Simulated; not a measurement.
# Phonons of LaZn (Pm-3m) against volume, part 2 of 2

Wanted: mode Grüneisen parameters of LaZn (Pm-3m).

DFT PBEsol, scalar-relativistic, plane waves, PAW; PAW set soft_1.

So far, highest frequency on the path or at a solved wavevector (cm⁻¹): step 2 (phonons on a q mesh) 136; step 4 (phonons at the other volume, volume ratio 0.97) 144.

## (5) Relaxing at another volume, volume ratio 1.03

The volume is scaled by 1.03 and held; symmetry leaves nothing to relax, so this is a single point. The modes can then be followed against volume.

input.yaml reads:

```yaml
crystal:
  lattice:
    - [3.7246098896, 0.0, 0.0]
    - [0.0, 3.7246098896, 0.0]
    - [0.0, 0.0, 3.7246098896]
  atoms:
    - { symbol: La, position: [0.5, 0.5, 0.5] }
    - { symbol: Zn, position: [0.0, 0.0, 0.0] }
kpoints:
  mp_grid: { grid: [12, 12, 12] }
hamiltonian:
  xc: pbesol
  pseudopotentials: { kind: paw, paw: { folder: soft_1 }, xc_functional: pbe }
scf:
  occupations: { method: methfessel_paxton, width: 0.2 }
output:
  forces: true
  stress: true
  eigenvalues: true
```

Command:

```bash
dft run input.yaml --threads 4 --pin off --max-ram 10240MiB --backend cpu --events-out ev --progress --plain --runs-dir out
```

Numbers of over 12 decimals in the logs are rounded to 6 here.

Log:

```text
[...]
Crystal: 2 atoms, lattice volume = 51.670 Å³
Basis set: ecut = 420 eV, 1021 PW (Γ), exchange–correlation on 50×50×50 points (8 copies of the dense FFT grid, shifted against one another)
Bands: 16, of which v1, the nominal top of the filled ones, is band 12 counted from 1 (11 counted from 0)
Symmetry: 48 space group operations
[...]
k-points: 84 of 1728
[...]
--- Band table (eV; the first three rows and the last of 84) ---
  k-point 0: bands = [... 8 lower, 3.9453, 4.7225, 10.4053, 10.4053, 12.5567, 12.5567, 12.5567, 12.7004]
  k-point 1: bands = [... 8 lower, 3.9461, 4.8395, 10.4318, 10.4713, 12.4895, 12.5469, 12.5469, 12.6870]
  k-point 2: bands = [... 8 lower, 3.9483, 5.1704, 10.5080, 10.5587, 12.3297, 12.5077, 12.5077, 12.6471]
  k-point 83: bands = [... 8 lower, 4.0669, 8.6723, 8.6723, 8.6723, 9.2207, 12.7310, 12.7310, 12.7310]
[key lines of the parts left out:]
SCF converged after 10 iterations
Free energy (F): -9442.929760 eV
Fermi energy:    10.830199 eV
P = ⅓ Tr σ = -1.4734 GPa (-14.734 kbar)
```

It took 1.9 s on 4 threads of Arm Neoverse V1, shared host; peak memory 0.39 GiB.

This step gave:

- pressure: -1.473 GPa
- volume per atom: 25.84 Å³

The run ends at a pressure of -1.47 GPa.

## (6) Phonons at the other volume, volume ratio 1.03

The phonons are repeated at this volume on the same k and q meshes.

input.yaml, as its differences from that of step 5:

```diff
@@ -16,4 +16,11 @@
 output:
-  forces: true
-  stress: true
   eigenvalues: true
+phonons:
+  method: dfpt
+  qmesh: [4, 4, 4]
+  temperatures: { t_max: 1000, t_step: 50 }
+  qpath:
+    path:
+      - [[0.0, 0.0, 0.0], [0.0, 0.5, 0.0], [0.5, 0.5, 0.0], [0.0, 0.0, 0.0], [0.5, 0.5, 0.5], [0.0, 0.5, 0.0]]
+      - [[0.5, 0.5, 0.5], [0.5, 0.5, 0.0]]
+    npoints: 10
```

Log:

```text
[...]
Crystal: 2 atoms, lattice volume = 51.670 Å³
Basis set: ecut = 420 eV, 1021 PW (Γ), exchange–correlation on 50×50×50 points (8 copies of the dense FFT grid, shifted against one another)
Bands: 16, of which v1, the nominal top of the filled ones, is band 12 counted from 1 (11 counted from 0)
Symmetry: 48 space group operations
k-points: 84 of 1728
[...]
Γ frequencies (cm⁻¹): 0.00 0.00 0.00 113.91 113.91 113.91
--- Phonons (arbitrary-q DFPT): 10 irreducible q on the 4×4×4 mesh ---
[...]
interpolated dispersion: 62 rows × 6 modes
[...]
zero-point energy: 0.032384 eV/cell   skipped modes (ω ≤ 0): 3   left out of the sums: 6.25e-5 of the cell's modes: C_V's classical limit lies that fraction below 3 k_B per atom; for a crystal, a wire or a layer, F and S can be off by more, and a phonons.interpolated_qmesh denser along its periods is the remedy for the sampling
[key lines of the parts left out:]
SCF converged after 11 iterations
Free energy (F): -9442.929760 eV
Fermi energy:    10.830197 eV
```

The job ended after 8 min (4 threads; peak memory 2.6 GiB).

Numbers from this step:

```
sum-rule residual before enforcement                    : 1.43e-4 eV/Å²
lowest frequency on the path                            : 0 cm⁻¹
highest frequency on the path or at a solved wavevector : 128.1 cm⁻¹
mean frequency                                          : 87.1 cm⁻¹
Debye temperature (second moment)                       : 170 K
logarithmic mean frequency                              : 81.5 cm⁻¹
highest optical mode at the zone centre (no LO-TO term) : 113.9 cm⁻¹
lowest optical zone-centre mode                         : 113.9 cm⁻¹
lowest mode on the q mesh (acoustic modes at Γ apart)   : 17.27 cm⁻¹
zero-point energy per atom                              : 16.19 meV
heat capacity at 300 K                                  : 24.55 J/(mol atoms K)
vibrational entropy at 300 K                            : 48.59 J/(mol atoms K)
```

Frequencies (cm⁻¹) solved at each irreducible wavevector; negative means imaginary. Frequencies by wavevector, by row:

| q in reciprocal lattice units | star | mode 1 | mode 2 | mode 3 | mode 4 | mode 5 | mode 6 |
| --- | --- | --- | --- | --- | --- | --- | --- |
| 0 0 0 | 1 | 0 | 0 | 0 | 113.9 | 113.9 | 113.9 |
| 0 0 0.25 | 6 | 49.9 | 49.9 | 62 | 113.1 | 113.1 | 115.7 |
| 0 0 -0.5 | 3 | 79.2 | 79.2 | 86.3 | 102.8 | 102.8 | 103.8 |
| 0 0.25 0.25 | 12 | 35.6 | 55.7 | 90.6 | 99.8 | 108.7 | 115.6 |
| 0 0.25 -0.5 | 12 | 51.1 | 65.9 | 68.4 | 103 | 113.5 | 115.2 |
| 0 -0.5 -0.5 | 3 | 17.3 | 17.3 | 60.4 | 100.9 | 126.2 | 126.2 |
| 0.25 0.25 0.25 | 8 | 62.4 | 62.4 | 70.3 | 107.9 | 113.2 | 113.2 |
| 0.25 0.25 -0.5 | 12 | 44.7 | 70.3 | 95 | 95.2 | 113.2 | 121.5 |
| 0.25 -0.5 -0.5 | 6 | 57.6 | 57.6 | 85.9 | 102.2 | 128 | 128 |
| -0.5 -0.5 -0.5 | 1 | 97.1 | 97.1 | 97.1 | 116.7 | 116.7 | 116.7 |

The highest optical mode at the zone centre (no LO-TO term) is 113.9 cm⁻¹, -7.0 cm⁻¹ against the base run.

## (7) Grüneisen parameters

The Grüneisen parameter of a mode is minus the logarithmic change of its frequency with volume, −d ln ω / d ln V; weighted by heat capacity it gives the expansion.

This step gave:

| Item | Value |
| --- | --- |
| bulk modulus | 53.3 GPa |

Phonon branches along the path, in cm⁻¹:

| point | branch 1 | branch 2 | branch 3 | branch 4 | branch 5 | branch 6 |
| --- | --- | --- | --- | --- | --- | --- |
| Γ | 0 | 0 | 0 | 121 | 121 | 121 |
| X | 83 | 83 | 90 | 108 | 108 | 109 |
| M | -13 | -13 | 64 | 106 | 134 | 134 |
| Γ | 0 | 0 | 0 | 121 | 121 | 121 |
| R | 102 | 102 | 102 | 120 | 120 | 120 |
| X | 83 | 83 | 90 | 108 | 108 | 109 |
| jump to R | 102 | 102 | 102 | 120 | 120 | 120 |
| M | -13 | -13 | 64 | 106 | 134 | 134 |

The same for volume x 0.97:

| point | branch 1 | branch 2 | branch 3 | branch 4 | branch 5 | branch 6 |
| --- | --- | --- | --- | --- | --- | --- |
| Γ | 0 | 0 | 0 | 128 | 128 | 128 |
| X | 86 | 86 | 93 | 114 | 114 | 114 |
| M | -27 | -27 | 68 | 112 | 141 | 141 |
| Γ | 0 | 0 | 0 | 128 | 128 | 128 |
| R | 108 | 108 | 108 | 124 | 124 | 124 |
| X | 86 | 86 | 93 | 114 | 114 | 114 |
| R | 108 | 108 | 108 | 124 | 124 | 124 |
| M | -27 | -27 | 68 | 112 | 141 | 141 |

The same for volume x 1.03:

| point | branch 1 | branch 2 | branch 3 | branch 4 | branch 5 | branch 6 |
| --- | --- | --- | --- | --- | --- | --- |
| Γ | 0 | 0 | 0 | 114 | 114 | 114 |
| X | 79 | 79 | 86 | 103 | 103 | 104 |
| M | 17 | 17 | 60 | 101 | 126 | 126 |
| Γ | 0 | 0 | 0 | 114 | 114 | 114 |
| R | 97 | 97 | 97 | 117 | 117 | 117 |
| X | 79 | 79 | 86 | 103 | 103 | 104 |
| R | 97 | 97 | 97 | 117 | 117 | 117 |
| M | 17 | 17 | 60 | 101 | 126 | 126 |

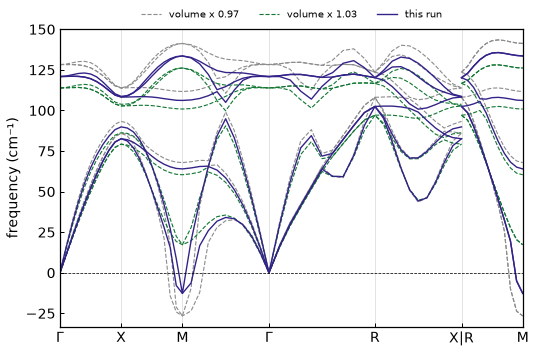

Phonon branches along the path; dashed: volume x 0.97 and volume x 1.03.

## (8) What came out

```
bulk modulus : 53.3 GPa
```

In words: No expansion is given, because modes are imaginary at one volume or more. The highest optical mode at Γ goes from 128 to 114 cm⁻¹ as the cell grows, a Grüneisen parameter of 1.98. Branches are matched by rank, so values near crossings are rough. With no gap, or one that is small against the smearing, the frequencies hang on the k mesh and the smearing, most of all near Kohn anomalies. The phonon runs are without spin polarisation, although the cell has an odd electron count. Spin-orbit coupling is left out, which can matter for the heavy elements here. The PAW files were made for PBE and serve the other functionals too.

[Logs are printed without paths, hosts, clocks, repeated set-up lines and the standing remarks that a program may print on its own settings, such as how far it seeks lower states.]

[Hosts, paths, dates, database ids (printed as entryN), source tags and the programs' standing remarks are cut or masked in the printed files.]
